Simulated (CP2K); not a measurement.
**CS (carbon monosulfide): B3LYP/cc-pVTZ**

What is the vertical ionisation energy of CS (carbon monosulfide) at B3LYP/cc-pVTZ? 

The results are computed with CP2K 2026.2.

5 further runs of the same task are left out: 4 that didn't finish, 1 set aside as unsound or not needed.

**Measured values to compare with.**

NIST CCCBDB quotes, for the gas: dipole moment 1.98 D.

The results are compared with them further down.

## Step 1: The system as given

CS has 2 atoms, charge 0, and is taken as a singlet. SMILES: `[C-]#[S+]`. Geometry: the measured bond length.

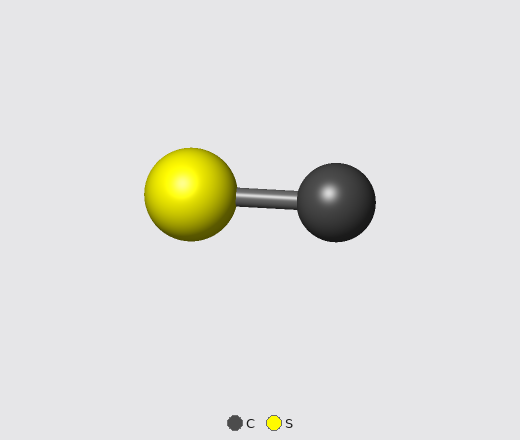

The structure, seen from a chosen angle (carbon dark grey, sulfur yellow).

## Step 2: The energy at B3LYP/cc-pVTZ

calc.inp

```
&FORCE_EVAL
  METHOD Quickstep
  &DFT
    BASIS_SET_FILE_NAME ./cc_pvtz.basis
    POTENTIAL_FILE_NAME POTENTIAL
    CHARGE 0
    MULTIPLICITY 1
    &QS
      METHOD GAPW
      EPS_DEFAULT 1.0E-10
    &END QS
    &MGRID
      CUTOFF 280
      REL_CUTOFF 50
      NGRIDS 4
    &END MGRID
    &POISSON
      PERIODIC NONE
      POISSON_SOLVER MULTIPOLE
    &END POISSON
    &SCF
      SCF_GUESS ATOMIC
      EPS_SCF 1.0E-07
      MAX_SCF 80
      ADDED_MOS 5
      &DIAGONALIZATION
        ALGORITHM STANDARD
      &END DIAGONALIZATION
      &MIXING
        METHOD DIRECT_P_MIXING
        ALPHA 0.4
      &END MIXING
    &END SCF
    &XC
      &XC_FUNCTIONAL
        &HYB_GGA_XC_B3LYP
        &END HYB_GGA_XC_B3LYP
      &END XC_FUNCTIONAL
      &HF
        FRACTION 0.2
        &SCREENING
          EPS_SCHWARZ 1.0E-10
          SCREEN_ON_INITIAL_P F
        &END SCREENING
        &INTERACTION_POTENTIAL
          POTENTIAL_TYPE COULOMB
        &END INTERACTION_POTENTIAL
        &MEMORY
          MAX_MEMORY 1050
        &END MEMORY
      &END HF
    &END XC
    &PRINT
      &MOMENTS
        PERIODIC F
        REFERENCE COM
        MAX_MOMENT 1
      &END MOMENTS
      &MO ON
        ENERGIES T
        OCCUPATION_NUMBERS T
        NDIGITS 6
        &EACH
          QS_SCF 0
        &END EACH
        ADD_LAST NUMERIC
      &END MO
      &LOWDIN ON
      &END LOWDIN
      &HIRSHFELD OFF
      &END HIRSHFELD
    &END PRINT
  &END DFT
  &SUBSYS
    &CELL
      ABC [angstrom] 7 7 8.5
      PERIODIC NONE
    &END CELL
    &COORD
      C      0.000000     0.000000     0.000000
      S      0.000000     0.000000     1.534941
    &END COORD
    &TOPOLOGY
      &CENTER_COORDINATES
      &END CENTER_COORDINATES
    &END TOPOLOGY
    &KIND C
      BASIS_SET cc-pVTZ
      POTENTIAL ALL
      LEBEDEV_GRID 194
      RADIAL_GRID 100
    &END KIND
    &KIND S
      BASIS_SET cc-pVTZ
      POTENTIAL ALL
      LEBEDEV_GRID 194
      RADIAL_GRID 100
    &END KIND
  &END SUBSYS
&END FORCE_EVAL

&GLOBAL
  PROJECT_NAME calc
  RUN_TYPE ENERGY
  PRINT_LEVEL MEDIUM
&END GLOBAL
```

Launch:

```bash
$ OMP_NUM_THREADS=1 cp2k.psmp -i calc.inp -o calc.out
```

The log of the run (excerpt; [...] marks lines left out):

```text
CP2K| version string:                                       CP2K version 2026.2
[...]
 GLOBAL| Method name                                                        CP2K
[...]
 GLOBAL| Run type                                                         ENERGY
[...]
 DFT| Spin restricted Kohn-Sham (RKS) calculation                            RKS
 DFT| Multiplicity                                                             1
[...]
 DFT| Charge                                                                   0
[...]
 FUNCTIONAL| HYB_GGA_XC_B3LYP:
[...]
 QS| Method:                                                                GAPW
[...]
 QS| Density cutoff [a.u.]:                                                140.0
[...]
 QS| Relative density cutoff [a.u.]:                                        25.0
[...]
                             - Atoms:                                          2
[...]
                             - Spherical basis functions:                     64
[...]
 Number of electrons:                                                         22
[...]
     1 P_Mix/Diag. 0.40E+00   10.7     0.96122198      -436.4336739387 -4.36E+02
[...]
    14 DIIS/Diag.  0.60E-07    0.7     0.00000007      -436.2593658281 -1.25E-12
  *** SCF run converged in    14 steps ***
[...]
  Overlap energy of the core charge distribution:               0.00000357317980
  Self energy of the core charge distribution:               -201.05623874789126
  Core Hamiltonian energy:                                   -235.97314652943928
  Hartree energy:                                              35.39691434446329
  Exchange-correlation energy:                                 -4.24966597699709
  Hartree-Fock Exchange energy:                                -6.01095300060622
[...]
                     Mulliken Population Analysis
 #  Atom  Element  Kind  Atomic population                           Net charge
       1     C        1          6.161832                             -0.161832
       2     S        2         15.838168                              0.161832
 # Total charge                             22.000000                  0.000000
[...]
  Dipole moment [Debye]
    X=  0.6692609E-10 Y=  0.6695029E-10 Z=  0.1897109E+01  Total=      1.8971088
 ENERGY| Total FORCE_EVAL ( QS ) energy [hartree]           -436.259365828084697
[...]
```

Wall time 21 s (1 thread of Arm Neoverse V1, shared host); peak memory 0.36 GiB.

## Step 3: The doublet cation at the same level

molecule.inp

```
&FORCE_EVAL
   METHOD QS
   &DFT
      BASIS_SET_FILE_NAME ./cc_pvtz.basis
      POTENTIAL_FILE_NAME POTENTIAL
      CHARGE 1
      MULTIPLICITY 2
      UKS T
      &QS
         METHOD GAPW
         EPS_DEFAULT 1.0E-10
      &END QS
      &MGRID
         CUTOFF 280
         REL_CUTOFF 50
         NGRIDS 4
      &END MGRID
      &POISSON
         PERIODIC NONE
         POISSON_SOLVER MULTIPOLE
      &END POISSON
      &SCF
         SCF_GUESS ATOMIC
         EPS_SCF 1.0E-06
         MAX_SCF 30
         &OT
            MINIMIZER DIIS
            PRECONDITIONER FULL_ALL
         &END OT
         &OUTER_SCF
            EPS_SCF 1.0E-06
            MAX_SCF 8
         &END OUTER_SCF
      &END SCF
      &XC
         &XC_FUNCTIONAL
            &HYB_GGA_XC_B3LYP
            &END HYB_GGA_XC_B3LYP
         &END XC_FUNCTIONAL
         &HF
            FRACTION 0.2
            &SCREENING
               EPS_SCHWARZ 1.0E-10
            &END SCREENING
            &MEMORY
               MAX_MEMORY 1050
            &END MEMORY
         &END HF
      &END XC
      &PRINT
         &MOMENTS
            PERIODIC F
            REFERENCE COM
            MAX_MOMENT 1
         &END MOMENTS
         &MO_CUBES
            NLUMO 5
            NHOMO -1
            WRITE_CUBE F
         &END MO_CUBES
         &LOWDIN ON
         &END LOWDIN
         &HIRSHFELD OFF
         &END HIRSHFELD
      &END PRINT
   &END DFT
   &SUBSYS
      &CELL
         ABC 7 7 8.5
         PERIODIC NONE
      &END CELL
      &COORD
         SCALED T
         C    0.50000000   0.50000000   0.40970935
         S    0.50000000   0.50000000   0.59029065
      &END COORD
      &KIND C
         BASIS_SET cc-pVTZ
         POTENTIAL ALL
         LEBEDEV_GRID 194
         RADIAL_GRID 100
      &END KIND
      &KIND S
         BASIS_SET cc-pVTZ
         POTENTIAL ALL
         LEBEDEV_GRID 194
         RADIAL_GRID 100
      &END KIND
   &END SUBSYS
&END FORCE_EVAL

&GLOBAL
   PROJECT_NAME molecule
   RUN_TYPE ENERGY
   PRINT_LEVEL MEDIUM
&END GLOBAL
```

Launch:

```bash
$ OMP_NUM_THREADS=1 cp2k.psmp molecule.inp > molecule.out
```

The log of the run (excerpt; [...] marks lines left out):

```text
CP2K| version string:                                       CP2K version 2026.2
[...]
 GLOBAL| Method name                                                        CP2K
[...]
 GLOBAL| Run type                                                         ENERGY
[...]
 DFT| Spin unrestricted (spin-polarized) Kohn-Sham calculation               UKS
 DFT| Multiplicity                                                             2
[...]
 DFT| Charge                                                                   1
[...]
 FUNCTIONAL| HYB_GGA_XC_B3LYP:
[...]
 QS| Method:                                                                GAPW
[...]
 QS| Density cutoff [a.u.]:                                                140.0
[...]
 QS| Relative density cutoff [a.u.]:                                        25.0
[...]
                             - Atoms:                                          2
[...]
                             - Spherical basis functions:                     64
[...]
 Number of electrons:                                                         11
[...]
     1 OT DIIS     0.15E+00   11.3     0.31061234      -408.0673968893 -4.08E+02
[...]
    20 OT DIIS     0.15E+00    1.3     0.00000040      -435.8392797117 -1.65E-09
  *** SCF run converged in    20 steps ***
[...]
  Overlap energy of the core charge distribution:               0.00000357317629
  Self energy of the core charge distribution:               -201.05623874789126
  Core Hamiltonian energy:                                   -236.28024927343120
  Hartree energy:                                              35.87150958435992
  Exchange-correlation energy:                                 -3.99609742973009
  Hartree-Fock Exchange energy:                                -5.95196953054619
[...]
                     Mulliken Population Analysis
 #  Atom  Element  Kind  Atomic population (alpha,beta) Net charge  Spin moment
       1     C        1         3.385706     2.280451     0.333843     1.105256
       2     S        2         7.614294     7.719549     0.666157    -0.105256
 # Total charge and spin       11.000000    10.000000     1.000000     1.000000
[...]
  Dipole moment [Debye]
    X=  0.4556470E-05 Y= -0.1958459E-04 Z= -0.6546159E+00  Total=      0.6546159
[...]
 HOMO - LUMO gap [eV] :    3.758449
 ENERGY| Total FORCE_EVAL ( QS ) energy [hartree]           -435.839279711710162
[...]
```

Wall time 80 s (1 thread of Arm Neoverse V1, shared host); peak memory 0.41 GiB.

## Step 4: What came out

Level: B3LYP/cc-pVTZ.

| quantity | value |
| --- | --- |
| singlet CS: total energy | -436.25937 Eh |
| singlet CS: dipole moment | 1.90 D |
| singlet CS: HOMO energy | -8.51 eV |
| singlet CS: LUMO energy | -2.40 eV |
| singlet CS: HOMO–LUMO gap | 6.11 eV |
| doublet cation: total energy | -435.83928 Eh |
| doublet cation: HOMO energy (highest over α and β) | -17.93 eV |
| doublet cation: LUMO energy (lowest over α and β) | -14.17 eV |
| doublet cation: ⟨S²⟩ | 0.795 |
| vertical ionisation energy (to the doublet cation) | 11.431 eV |

**Reading.** Removing an electron at fixed nuclei costs 11.43 eV (1103 kJ/mol). −ε(HOMO) before ionisation, 8.51 eV, is 2.92 eV below this ionisation energy. At B3LYP/cc-pVTZ: Experiment gives 1.98 D for the dipole moment (NIST CCCBDB), so the computed value is 0.08 D (4 %) too low.
